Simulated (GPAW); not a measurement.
# The band structure of CsH

CsH, cubic, space group Pm3̄m (No. 221), with a = 3.818 Å. The plot shows bands calculated in GPAW with the LDA functional (a plane-wave cutoff of 600 eV). Dots are the computed points. Zero is the top of the valence band.

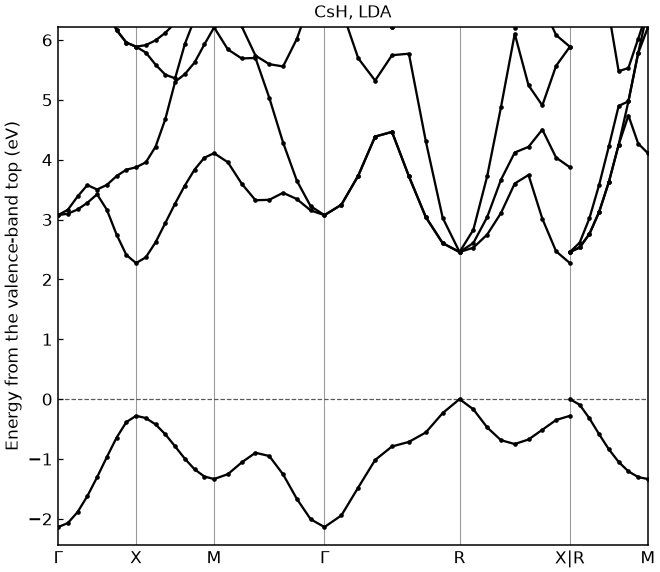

On the lines shown, the highest filled state is at R, the lowest empty one at X. The gap between them is 2.27 eV and indirect; the smallest vertical gap is 2.46 eV, at R. The uppermost valence band stands alone and spans 2.1 eV. LDA as a rule gives too small a gap, so the measured one is probably larger. The run leaves out spin–orbit coupling, which splits some of these bands by up to a few tenths of an eV. Whether CsH takes this structure at room conditions isn't tested here.

Wall times in the study that this comes from, which may hold more runs than are used here (GPAW, LDA, CsH, 2 atoms, cutoff 600 eV), all on 4 MPI ranks of Arm Neoverse V2, shared host:

| run | k-mesh | wall time |
| --- | --- | --- |
| SCF | 6×6×6 | 3.8 s |
| bands | – | 5.7 s |

Each time is that of one step. Some steps read the files of earlier runs, which need not all be listed here.
